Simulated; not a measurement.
# Charge state +2 of V_C (site 1) in SiC (P6_3mc), part 2 of 2

Aim: the structure, spin and electronic states of V_C (site 1) in SiC (P6_3mc) with charge +2. The model is a cell of 108 host atoms with 1 C taken out.

Plane-wave PAW DFT, r2SCAN and HSE06; relaxation and single points of a defect supercell at fixed charge in a uniform background.

So far: Starting point; Relaxation, r2SCAN.

In doubt: a hybrid run on one k-point, which bears on gaps, levels and energies.

## Step 3: Geometry, HSE06

Level of this step: plane-wave PAW DFT, HSE06; relaxation of all atoms of a supercell at fixed charge in a uniform background; PAW set soft_1.

A change of functional changes the forces, most of all where a carrier localises, so the structure is relaxed again under HSE06.

Contents of qp2.hrelax/input.yaml:

```yaml
crystal:
  checkpoint: "../qp2.relax.run"
  host: checkpoint
total_charge: 2
basis:
  ecutwfc: 420
  xc_grid: 2
hamiltonian:
  xc: hse06
  pseudopotentials: { kind: paw, paw: { folder: soft_1 } }
kpoints:
  mp_grid: { grid: [1, 1, 1], shift: [0.25, 0.25, 0.25] }
scf:
  occupations: { method: fixed }
  max_iter: 80
output:
  forces: true
  charged_corrections:
    epsilon: [7.09, 7.09, 7.35]
    static_epsilon: [10.43, 10.43, 10.95]
    defect_position: [0.555556, 0.444444, 0.541529]
relax:
  f_tol: 0.03
  max_steps: 40
  escape_saddle: false
checkpoint:
  write: "../qp2.hrelax.run"
  compress: false
  write_wavefunctions: true
  write_every: 100000
```

Launch:

```
$ dft run input.yaml --threads 8 --pin off --max-ram 18841MiB --backend cpu --events-out ev --progress --plain --runs-dir out
```

Numbers of over 12 decimals in the logs are rounded to 6 here.

What it wrote:

```text
[...]
Warning: kpoints.mp_grid.shift: disabling space-group detection — at a shift other than 0 and half a step a hybrid functional's run that is held to the crystal's symmetry can end above its lowest state, and by default nothing tells of it, so the full k-mesh [...]
crystal.checkpoint: the structure is that of <dir>, a `relax` run, at its step 5: its result, under r2scan at a charge of 2 e; 107 atoms read, 0 with a starting moment; this deck's functional is hse06; no density is read with it (checkpoint.read); [...]
exact exchange: scf.exx.singularity resolves to wigner_seitz, which cuts the screened interaction at the faces of the exchange supercell's Wigner-Seitz cell, so that each pair interacts once, at the shortest of its separations (the periodic images that this [...]
[...]
davidson cushion auto → on  (no smearing: the cushion is to keep the highest requested band from converging to the state above it; pin scf.eigensolver.cushion to override)
Crystal: 107 atoms, lattice volume = 1116.095 Å³
Basis set: ecut = 420 eV, 21747 PW (Γ), exchange–correlation on 128×128×216 points (8 copies of the dense FFT grid, shifted against one another)
Bands: 320, of which v1, the nominal top of the filled ones, is band 213 counted from 1 (212 counted from 0)
Symmetry: 1 space group operations
k-points: 1
[...]
SCF iter   1: F=—  HF=-47759.672188 eV  |F-HF|=—  |Δ(HF+E_count)|=         —  Δρ=1.40e-1  dr2=2.72e2  ethr=1.00e-1  ⟨swp⟩=6.0  Hψ=1266  notcnv=0
[...]
SCF iter  15: F=-47677.003752 eV  HF=-47677.003752 eV  |F-HF|=6.18e-9  |Δ(HF+E_count)|=   2.20e-8  Δρ=1.01e-6  dr2=1.38e-8  ethr=5.72e-11  ⟨swp⟩=5.0  Hψ=856  notcnv=0
SCF 1 converged in 15 iterations: F = -47677.003752 eV  dr2 = 1.38e-8
[...]
Exchange kernel: α = 0.2500, screened, ω = 0.2079 Å⁻¹, Wigner–Seitz truncation, v(0) = 889.3180 eV·Å³, q-mesh 1×1×1, nearest image of the exchange supercell L = 9.24 Å, pair-density grid 40×40×72, without the augmentation charges, whose exchange is taken in [...]
Frozen-core exchange: fock
[...]
SCF iter   9: F=-47711.091667 eV  HF=-47711.091667 eV  |F-HF|=3.14e-7  |Δ(HF+E_count)|=   2.34e-5  Δρ=1.55e-5  dr2=1.14e-5  ethr=3.05e-8  ⟨swp⟩=5.0  Hψ=790  notcnv=0
SCF 2 stopped early in 9 iterations: F = -47711.091667 eV  dr2 = 1.14e-5
  Residual-converged pass: ⟨swp⟩=4.0  Hψ=887  notcnv=0  max |occ|·‖R‖ = 4.3e-6 eV (tolerance 6.7e-6 eV)  dr2=1.15e-5  dr2_onsite=9.32e-8  max |Δocc| = 0.0e0
hybrid outer 1: dexx = +1.448e-1 eV, tail = 4.57e-5 eV
SCF iter   1: F=—  HF=-47711.090879 eV  |F-HF|=—  |Δ(HF+E_count)|=         —  Δρ=1.69e-5  dr2=3.54e-6  ethr=5.36e-8  ⟨swp⟩=9.0  Hψ=846  notcnv=0
[...]
SCF iter   3: F=-47711.090879 eV  HF=-47711.090879 eV  |F-HF|=1.17e-9  |Δ(HF+E_count)|=   4.06e-8  Δρ=2.26e-6  dr2=5.89e-8  ethr=6.15e-11  ⟨swp⟩=4.0  Hψ=838  notcnv=0
SCF 3 converged in 3 iterations: F = -47711.090879 eV  dr2 = 5.89e-8
[...]
hybrid outer 2: dexx = +3.709e-7 eV, tail = 1.22e-7 eV, Δε = 5.80e-4 eV (about 3.92e-5 eV left of the loop's levels), ΔF = 1.40e-3 eV/Å (tail 4.59e-4)
relax step   1: F+E_penalty+E_count = -47711.09087904 eV  Δ(F+E_penalty+E_count) = +0.000e0 eV  max|allowed force component| = 1.095e-1 eV/Å  Δτ_max = 0.0000 Å  (27 SCF iters, accepted)
[...]
relax step   2: F+E_penalty+E_count = -47711.09183327 eV  Δ(F+E_penalty+E_count) = -9.542e-4 eV  max|allowed force component| = 3.507e-2 eV/Å  Δτ_max = 0.0094 Å  (10 SCF iters, accepted)
[...]
relax step   3: F+E_penalty+E_count = -47711.09207989 eV  Δ(F+E_penalty+E_count) = -2.466e-4 eV  max|allowed force component| = 1.274e-2 eV/Å  Δτ_max = 0.0019 Å  (10 SCF iters, accepted)
hybrid SCF converged: 2 outer / 10 inner (+0 warm-up), last move |dexx| = 1.98e-9 eV, tail = 2.82e-8 eV
Stability not checked: this state was not tested for a lower state beside it, because the functional holds exact exchange (a hybrid, or Hartree-Fock), whose exchange loop this test does not read (fock_operator; see scf.lower_state_search)
Free energy (F): -47711.092080 eV
[...]
Internal energy: -47711.092080 eV  (E = F + TS)
E sigma→0 (E₀):  -47711.092080 eV
Fermi energy:    8.540374 eV
[...]
--- Forces (eV/Å), atoms counted from 1 ---
  atom   1  Si    -0.00037267     0.00005613    -0.00190502
  atom   2  Si     0.00102009    -0.00051463    -0.00185329
  [... 8 atoms left out ...]
  atom  11  C     -0.00221216     0.00305182     0.00040189
  [... 11 atoms left out ...]
  atom  23  C      0.00557006    -0.00296268     0.00019775
  [... 21 atoms left out ...]
  atom  45  C     -0.00013683     0.01246462    -0.00641638
  [... 1 atom left out ...]
  atom  47  C      0.00132799    -0.00156629     0.00152163
  [... 3 atoms left out ...]
  atom  51  Si     0.00017191     0.00107344     0.01273713
  [... 1 atom left out ...]
  atom  53  Si     0.00011503     0.00157733    -0.00303663
  [... 3 atoms left out ...]
  atom  57  C      0.01111284    -0.00714404    -0.00658635
  [... 30 atoms left out ...]
  atom  88  Si    -0.00864240     0.00593218     0.00040675
  [... 5 atoms left out ...]
  atom  94  C      0.00386387    -0.00188609     0.00098182
  [... 5 atoms left out ...]
  atom 100  Si     0.00010864    -0.00778700     0.00028091
  [... 7 atoms left out ...]
  max |Σ_I F_I| component: 8.40e-5 eV/Å
[...]
--- Band table (eV) ---
[...]
guard bands above this table: 30 of the run's 320 bands. The solve was not asked for them (output.publish_guard_bands: true or output.eigenvalues: true publishes all)
--- Relaxed structure (3 steps of the walk, 3 accepted, 0 SCFs on fresh bases) ---
  F+E_penalty+E_count = -47711.09207989 eV   max|allowed force component| = 1.274e-2 eV/Å
  atoms:
    - { symbol: Si, position: [0.110886, 0.221933, 0.833631] }
    - { symbol: Si, position: [0.221280, 0.109893, 0.331822] }
    [... 8 atoms left out ...]
    - { symbol: C, position: [0.222811, 0.112121, 0.541733] }
    [... 11 atoms left out ...]
    - { symbol: C, position: [0.224307, 0.446617, 0.542150] }
    [... 21 atoms left out ...]
    - { symbol: C, position: [0.443706, 0.221221, 0.706885] }
    [... 1 atom left out ...]
    - { symbol: C, position: [0.553693, 0.112037, 0.541999] }
    [... 3 atoms left out ...]
    - { symbol: Si, position: [0.555795, 0.444432, 0.677246] }
    [... 1 atom left out ...]
    - { symbol: Si, position: [0.318279, 0.326552, 0.496131] }
    [... 3 atoms left out ...]
    - { symbol: C, position: [0.444392, 0.555980, 0.707054] }
    [... 30 atoms left out ...]
    - { symbol: Si, position: [0.671842, 0.328576, 0.496982] }
    [... 5 atoms left out ...]
    - { symbol: C, position: [0.888401, 0.446744, 0.542020] }
    [... 5 atoms left out ...]
    - { symbol: Si, position: [0.673694, 0.681987, 0.496115] }
    [... 7 atoms left out ...]
```

Elapsed: 8.4 min, on 8 threads of Arm Neoverse V2, shared host; peak memory 3.4 GiB; 65 min of CPU time.

The steps of the relaxation:

| step | energy less that of the first step (eV) | largest force component (eV/Å) |
| --- | --- | --- |
| 1 | 0.0000 | 0.1095 |
| 2 | -0.0010 | 0.0351 |
| 3 | -0.0012 | 0.0127 |

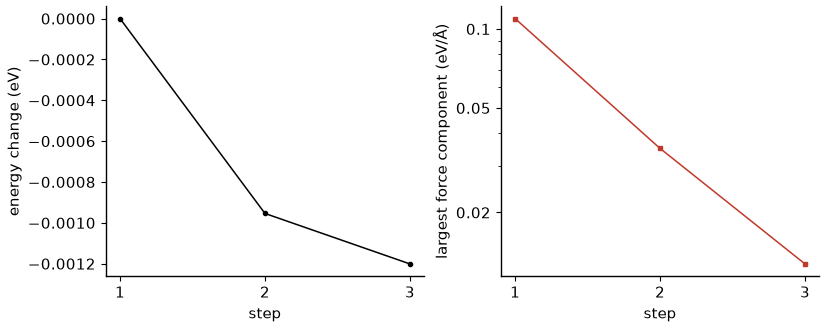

Energy and largest force along the relaxation.

The atoms that moved most (Å):

```csv
atom,dx,dy,dz,length
Si51,0.000,0.000,0.010,0.010
```

The largest force component ends at 0.0127 eV/Å, within the tolerance of 0.03 eV/Å. The energy fell by 0.00 eV.

Neighbours of the ideal centre at the end:

```csv
atom,distance (Å)
Si88,1.975
Si53,2.018
Si100,2.020
Si51,2.050
C47,3.062
C94,3.064
C23,3.070
C57,3.070
C45,3.071
C11,3.071
C70,3.072
C92,3.072
C106,3.074
C91,3.074
C56,3.086
C103,3.087
```

## Step 4: Single point on the relaxed structure

This run also reports how far each state near the gap is spread.

Contents of qp2.hybq/input.yaml:

```yaml
crystal:
  checkpoint: "../qp2.hrelax.run"
  host: checkpoint
total_charge: 2
basis:
  ecutwfc: 420
  xc_grid: 2
hamiltonian:
  xc: hse06
  pseudopotentials: { kind: paw, paw: { folder: soft_1 } }
kpoints:
  mp_grid: { grid: [1, 1, 1], shift: [0.25, 0.25, 0.25] }
scf:
  occupations: { method: fixed }
  max_iter: 80
output:
  forces: true
  charged_corrections:
    epsilon: [7.09, 7.09, 7.35]
    static_epsilon: [10.43, 10.43, 10.95]
    defect_position: [0.555556, 0.444444, 0.541529]
  eigenvalues: true
  eigenstates: { localisation: true }
  populations: true
checkpoint:
  read: "../qp2.hrelax.run"
  write: "../qp2.hybq.run"
  compress: false
  write_wavefunctions: false
  write_every: 100000
```

What it wrote:

```text
[...]
Crystal: 107 atoms, lattice volume = 1116.095 Å³
Basis set: ecut = 420 eV, 21747 PW (Γ), exchange–correlation on 128×128×216 points (8 copies of the dense FFT grid, shifted against one another)
Bands: 320, of which v1, the nominal top of the filled ones, is band 213 counted from 1 (212 counted from 0)
Symmetry: 1 space group operations
k-points: 1
[...]
Stability of the state it starts from, as read at its close in the unpolarized treatment: not read, because the functional holds exact exchange (a hybrid, or Hartree-Fock), whose exchange loop this test does not read (fock_operator)
[...]
Frozen-core exchange: fock
[...]
SCF iter   2: F=-47711.092080 eV  HF=-47711.092080 eV  |F-HF|=4.75e-8  |Δ(HF+E_count)|=   5.09e-9  Δρ=6.16e-7  dr2=4.88e-8  ethr=4.19e-12  ⟨swp⟩=5.0  Hψ=1016  notcnv=0
SCF 1 converged in 2 iterations: F = -47711.092080 eV  dr2 = 4.88e-8
[...]
atom  88  Si    -0.00865633     0.00594640     0.00042327
  [... 5 atoms left out ...]
  atom  94  C      0.00388075    -0.00188008     0.00097961
  [... 5 atoms left out ...]
  atom 100  Si     0.00011558    -0.00780116     0.00030096
[...]
max |Σ_I F_I| component: 2.13e-5 eV/Å
[...]
F Makov-Payne    = n/a  (the rows are of the electrons' constant alone; dft place-levels tells what screens the charge)
[...]
--- Band table (eV) ---
[...]
--- Löwdin populations: 107 sites ---
  site symbol       q [e]
     0     Si      2.9444
     1     Si      2.9450
[...]
10      C      4.9400
[...]
22      C      4.9167
[...]
44      C      4.9208
  [... 1 atom left out ...]
    46      C      4.9167
[...]
50     Si      3.0793
  [... 1 atom left out ...]
    52     Si      3.0770
[...]
56      C      4.9217
  [... 30 atoms left out ...]
    87     Si      3.1446
  [... 5 atoms left out ...]
    93      C      4.9164
  [... 5 atoms left out ...]
    99     Si      3.0801
  [... 7 atoms left out ...]
  spilling = 0.009940 (of n_electrons = 426.000000)
[key lines of the parts left out:]
Free energy (F): -47711.092080 eV
Fermi energy:    8.540371 eV
```

The job ended after 2.3 min (8 threads; peak memory 3.8 GiB; 17 min of CPU time).

From eigenstates.tsv, first k-point; energies on the run's zero. The participation number counts the atoms that a state is spread over, of 107; bands count from 0.

```csv
spin,band,energy (eV),occupation,participation,largest share on,share
both,207,8.086,2.00,63.6,C48,0.04
both,208,8.181,2.00,62.9,C22,0.04
both,209,8.276,2.00,69.0,C95,0.04
both,210,8.343,2.00,66.1,C83,0.03
both,211,8.401,2.00,61.2,C71,0.04
both,212,8.540,2.00,63.9,C36,0.03
both,213,11.131,0.00,9.8,Si53,0.21
both,214,11.582,0.00,16.0,Si51,0.14
both,215,11.625,0.00,12.5,Si88,0.19
both,216,12.333,0.00,83.8,Si51,0.03
both,217,12.388,0.00,94.4,Si88,0.03
```

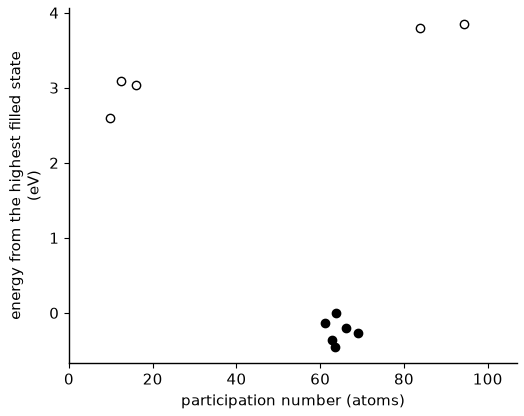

States next to the filling edge at the first k-point: energy against spread. Filled marks are occupied, open marks empty.

Under HSE06 at one point at (¼, ¼, ¼), the highest filled state is spread over 64 of 107 atoms, and the lowest empty one, 2.59 eV above it, is spread over 10 of 107 atoms.

Valence electrons by atom (Löwdin), nearest atoms first, with the excess over far atoms of the same element, which can also hold differences between inequivalent host sites (the log counts sites from 0):

```csv
atom,distance from the centre (Å),electrons,excess
Si88,1.98,3.145,0.191
Si53,2.02,3.077,0.124
Si100,2.02,3.080,0.127
Si51,2.05,3.079,0.126
C47,3.06,4.917,-0.027
C94,3.06,4.916,-0.027
C23,3.07,4.917,-0.027
C57,3.07,4.922,-0.022
```

## Step 5: Outcome

```yaml
charge: +2
total_moment: none, the run has no spin polarisation
energy_gained_in_the_first_finished_relaxation_of_this_state_as_set_up: 4.05 eV, from the randomly displaced start
largest_displacement_from_the_ideal_sites_hse06: 0.16 Å, counted against the far atoms
atoms_nearest_to_the_centre_hse06: Si 1.98, Si 2.02, Si 2.02, Si 2.05, C 3.06, C 3.06, C 3.07, C 3.07, C 3.07, C 3.07, C 3.07, C 3.07, C 3.07, C 3.07 Å
highest_filled_state_at_the_first_k_point: spread over 64 of 107 atoms
lowest_empty_state_at_the_first_k_point: 2.59 eV above it, spread over 10 of 107 atoms
```

In words: At charge +2 the cell relaxes by 4.05 eV from its start (a figure that depends in part on that start) in its first finished relaxation; after the last one (HSE06) atoms stand up to 0.16 Å from the ideal sites; at the first k-point the highest filled state is spread over 64 of 107 atoms and the lowest empty one lies 2.59 eV above it. The energy fell by 4.047 eV from the randomly displaced start; against the sites as typed, Si51 ends farthest off, by 0.15 Å, once the mean shift is taken out. Under HSE06, first to last step the energy falls by 0.001 eV; the largest move, 0.010 Å, is that of Si51. Limits: one k-point off the zone centre stands for the whole zone.

[Logs are printed without paths, hosts, clocks, repeated set-up lines and the standing remarks that a program may print on its own settings, such as how far it seeks lower states.]

[Hosts, paths, dates, database ids (printed as entryN), source tags and the programs' standing remarks are cut or masked in the printed files.]

[A defect's name tells the site on which it was built; relaxed atoms can leave that site.]

[For some hosts the program warned that the k-mesh of the response run may be too coarse for force constants and the static dielectric constant; such warnings are not shown here.]
